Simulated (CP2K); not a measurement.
**LiI (Lithium Iodide): a chain of runs**

Aim: a geometry optimisation (PM3), then vibrational wavenumbers of LiI (Lithium Iodide). 

Program for the calculation: CP2K 2026.2.

5 further runs of the same task are left out: 2 that didn't finish, 3 set aside as unsound or not needed.

**Experimental background.**

From Huber and Herzberg, Constants of Diatomic Molecules, for the gas: bond length 2.39192 Å.

How close the calculation comes is told below.

**1. Starting point**

The species is LiI (2 atoms), meant as a singlet with charge 0. As SMILES, `[Li][I]`. Geometry: the measured bond length. The run starts from this shape.

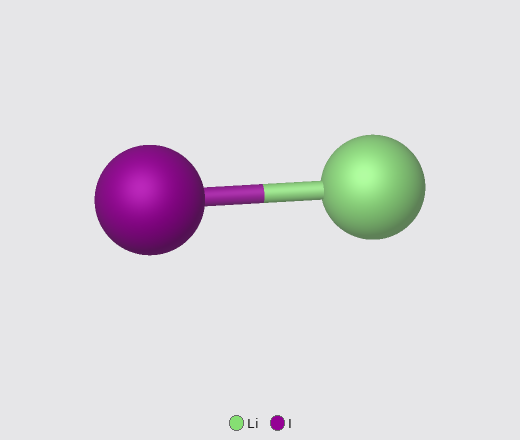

The structure, seen from a chosen angle (lithium green, iodine purple).

**2. A geometry optimisation at PM3 (run 1)**

Input file gas.inp:

```
&GLOBAL
    PROJECT gas
    RUN_TYPE GEO_OPT
    PRINT_LEVEL LOW
&END

&FORCE_EVAL
    METHOD QUICKSTEP
    &DFT
        # Quickstep
        &QS
            METHOD PM3
            EPS_DEFAULT 1.0E-10
            &SE
                &COULOMB
                    CUTOFF [angstrom] 50
                    RC_RANGE [angstrom] 0
                &END
                &EXCHANGE
                    CUTOFF [angstrom] 50
                    RC_RANGE [angstrom] 0
                &END
            &END
        &END
        # isolated system
        &POISSON
            PERIODIC NONE
            POISSON_SOLVER ANALYTIC
        &END
        &SCF
            SCF_GUESS ATOMIC
            EPS_SCF 1.0E-07
            MAX_SCF 150
            ADDED_MOS 2
            &DIAGONALIZATION
                ALGORITHM STANDARD
            &END
            &MIXING
                METHOD DIRECT_P_MIXING
                ALPHA 0.4
            &END
        &END
        # extra output
        &PRINT
            &MOMENTS
                PERIODIC F
                REFERENCE COM
                MAX_MOMENT 1
            &END
            &MULLIKEN OFF
            &END
            &HIRSHFELD OFF
            &END
        &END
    &END
    # atoms, cell and kinds
    &SUBSYS
        # vacuum box
        &CELL
            ABC 10 10 12.4
            PERIODIC NONE
        &END
        &COORD
            UNIT bohr
            Li     0.0000000     0.0000000     0.0000000
            I      0.0000000     0.0000000     4.5200813
        &END
        &TOPOLOGY
            &CENTER_COORDINATES
            &END
        &END
    &END
&END

&MOTION
    &GEO_OPT
        OPTIMIZER LBFGS
        MAX_ITER 100
        MAX_FORCE 1.0E-04
        RMS_FORCE 6.7E-05
    &END
    # extra output
    &PRINT
        &TRAJECTORY
            &EACH
                GEO_OPT 1
            &END
        &END
        &FORCES ON
            &EACH
                GEO_OPT 1
            &END
        &END
        &RESTART OFF
        &END
        &RESTART_HISTORY OFF
        &END
    &END
&END
```

The run is started by

```
OMP_NUM_THREADS=1 cp2k.psmp -i gas.inp > gas.out 2>&1
```

What it wrote:

```text
CP2K| version string:                                       CP2K version 2026.2
[...]
 GLOBAL| Method name                                                        CP2K
[...]
 GLOBAL| Run type                                                        GEO_OPT
[...]
                             - Atoms:                                          2
[...]
                             - Spherical basis functions:                      8
[...]
 Number of electrons:                                                          8
[...]
     1 P_Mix/Diag. 0.40E+00    0.0     0.24168922       -10.4968095040 -1.05E+01
[...]
  *** SCF run converged in    20 steps ***
[...]
 ENERGY| Total FORCE_EVAL ( QS ) energy [hartree]            -10.920508417797823
[...]
 OPT| Step number                                                              1
[...]
 OPT| Total energy [hartree]                                      -10.9219212121
[...]
 OPT| Step number                                                              3
[...]
 OPT| Total energy [hartree]                                      -10.9219765534
[...]
 OPT| Step number                                                              4
[...]
 OPT| Total energy [hartree]                                      -10.9219767335
[...]
 ***                    GEOMETRY OPTIMIZATION COMPLETED                      ***
[...]
    15 DIIS/Diag.  0.22E-07    0.0     0.00000002       -10.9219767335 -3.38E-14
  *** SCF run converged in    15 steps ***
  Core-core repulsion energy [eV]:                             35.35656025206511
  Core Hamiltonian energy [eV]:                              -518.72930628022471
  Two-electron integral energy [eV]:                          372.34128931866894
  Electronic energy [eV]:                                    -332.55866162089029
  Total energy [eV]:                                         -297.20210136882514
  Atomic reference energy [eV]:                               296.38822287207591
  Heat of formation [kcal/mol]:                               -18.76848549066389
[...]
 SE_DIPOLE| Moment [Debye]         -0.00000000      -0.00000000       7.50791289
 SE_DIPOLE| Derivative [a.u.]       0.00000000       0.00000000       0.00000000
 ENERGY| Total FORCE_EVAL ( QS ) energy [hartree]            -10.921976733543357
[...]
```

Wall time 1.1 s (1 thread of Intel Xeon 6975P-C (Granite Rapids), shared host); peak memory 0.19 GiB.

The path in brief:

| step | energy from the first frame kept (eV) | largest force (eV/Å) |
| --- | --- | --- |
| 1 | 0.0000 | 0.0848 |
| 2 | -0.0011 | 0.0509 |
| 3 | -0.0015 | 0.0052 |
| 4 | -0.0015 | 0.0003 |
| 5 | -0.0015 | 0.0003 |

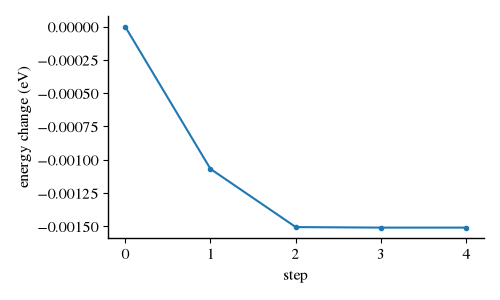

Energy along the run.

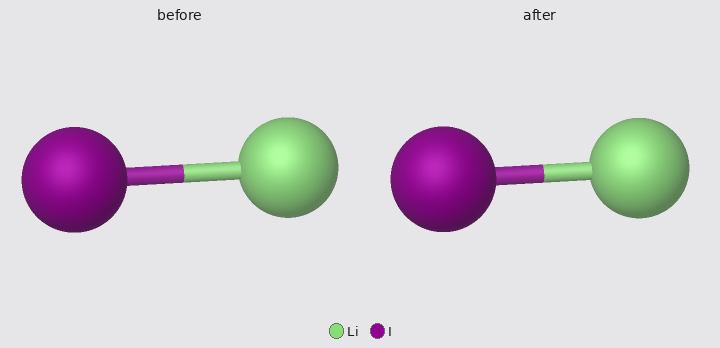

Before and after, at one scale.

After the run. Bond lengths: Li1–I2 2.191 Å.

**3. Vibrational wavenumbers at PM3 (run 2)**

Input file calc.inp:

```
&GLOBAL
  PROJECT_NAME calc
  RUN_TYPE VIBRATIONAL_ANALYSIS
  PRINT_LEVEL LOW
&END GLOBAL
&FORCE_EVAL
  METHOD QS
  &DFT
    CHARGE 0
    MULTIPLICITY 1
    &QS
      METHOD PM3
      EPS_DEFAULT 1.0E-10
      &SE
        &COULOMB
          CUTOFF [angstrom] 50
          RC_RANGE [angstrom] 0
        &END COULOMB
        &EXCHANGE
          CUTOFF [angstrom] 50
          RC_RANGE [angstrom] 0
        &END EXCHANGE
      &END SE
    &END QS
    &POISSON
      PERIODIC NONE
      POISSON_SOLVER ANALYTIC
    &END POISSON
    ! self-consistent field
    &SCF
      SCF_GUESS ATOMIC
      EPS_SCF 1.0E-08
      MAX_SCF 150
      ADDED_MOS 2
      &DIAGONALIZATION
        ALGORITHM STANDARD
      &END DIAGONALIZATION
      &MIXING
        METHOD DIRECT_P_MIXING
        ALPHA 0.4
      &END MIXING
    &END SCF
    ! extra output
    &PRINT
      &MOMENTS
        PERIODIC F
        REFERENCE COM
        MAX_MOMENT 1
      &END MOMENTS
      &MULLIKEN OFF
      &END MULLIKEN
      &HIRSHFELD OFF
      &END HIRSHFELD
    &END PRINT
  &END DFT
  &SUBSYS
    &CELL
      ABC [angstrom] 10 10 12.2
      PERIODIC NONE
    &END CELL
    &COORD
      UNIT bohr
      Li     9.4486306     9.4486306     9.6461127
      I      9.4486306     9.4486306    13.7864913
    &END COORD
    &TOPOLOGY
      &CENTER_COORDINATES
      &END CENTER_COORDINATES
    &END TOPOLOGY
  &END SUBSYS
&END FORCE_EVAL
! normal modes by finite differences
&VIBRATIONAL_ANALYSIS
  DX 0.005
  INTENSITIES T
  NPROC_REP 1
  ! extra output
  &PRINT
    &PROGRAM_RUN_INFO ON
    &END PROGRAM_RUN_INFO
  &END PRINT
&END VIBRATIONAL_ANALYSIS
```

The run is started by

```
OMP_NUM_THREADS=1 cp2k.psmp -i calc.inp -o calc.out
```

What it wrote:

```text
CP2K| version string:                                       CP2K version 2026.2
[...]
 GLOBAL| Method name                                                        CP2K
[...]
 GLOBAL| Run type                                           VIBRATIONAL_ANALYSIS
[...]
                             - Atoms:                                          2
[...]
                             - Spherical basis functions:                      8
[...]
  Dipole moment [Debye]
    X=   -0.00000001 Y=    0.00000001 Z=    0.00472702     Total=     0.00472702
 VIB|
[...]
 VIB|Frequency (cm^-1)  3.3572328259E+02
 VIB|IR int (KM/Mole)   1.1852076763E+02
[...]
```

Run time: 1.3 s. Hardware: 1 thread of Intel Xeon 6975P-C (Granite Rapids), shared host; peak memory 0.19 GiB.

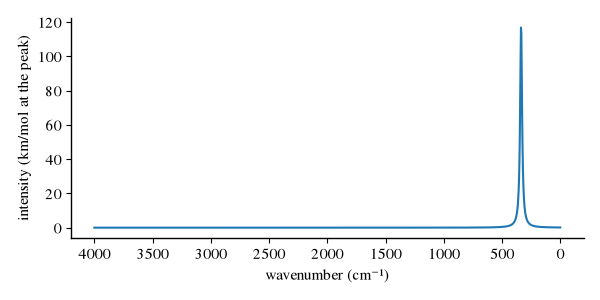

Harmonic infrared spectrum, unscaled, lines broadened by 10 cm⁻¹.

**4. Outcome**

```
                           quantity           value
run 1, PM3: total energy at the end    -10.92198 Eh
          run 1, PM3: dipole moment          7.51 D
            run 1, PM3: bond length         2.191 Å
      run 1, PM3: heat of formation  -18.8 kcal/mol
    run 2, PM3: harmonic wavenumber        336 cm⁻¹
      run 2, PM3: zero-point energy      2.0 kJ/mol
```

The optimisation (run 1, PM3) took 4 steps. The measured bond length is 2.392 Å (Huber and Herzberg, Constants of Diatomic Molecules); the computed value is 0.201 Å (8 %) too low. The one mode (run 2, PM3) is real, so the shape is a minimum at this level.
